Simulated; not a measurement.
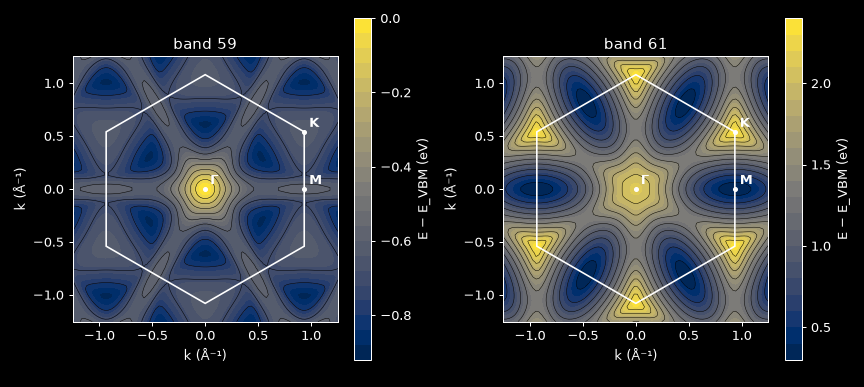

Two bands of a single layer of Y2CI2 (space group of the slab cell P-3m1) over the plane of the sheet: the highest mostly filled and the lowest mostly empty one.

Level of theory: DFT PBE, spin-orbit coupling, plane waves, PAW; levels and slopes on a dense k mesh at the converged density. Non-magnetic. With an inversion centre and no moment every band is doubly degenerate; a pair is shown and named once. The levels come from a k mesh of 36×36×1 points. Unrelaxed database geometry. The cell comes from a database of computed structures, not from a measurement.

> Give both levels and their distance at the named points.

```tsv
point	lower band (eV)	upper band (eV)	distance (eV)
Γ	0.00	2.12	2.12
K	−0.62	2.36	2.98
M	−0.56	0.32	0.89
```

> Where are the band edges of the whole zone?

The valence band has one maximum at Γ, mass 0.29 mₑ in all directions; the conduction band has three equivalent minima at M, principal masses 0.19 and 1.15 mₑ. The gap is indirect, 0.32 eV at this level of theory, which underestimates gaps and can reorder valleys that lie close.

The run behind this (5 atoms in its input) took 5.1 min of wall time on 2 threads of Intel Xeon 6975P-C (Granite Rapids), with a peak memory of 2.5 GiB. Launch command: `dft run input.yaml --threads 2 --pin off --max-ram 5120MiB --backend cpu --events-out ev --progress --plain --runs-dir out`. The host was shared, so the time is rough. The program was a development build.
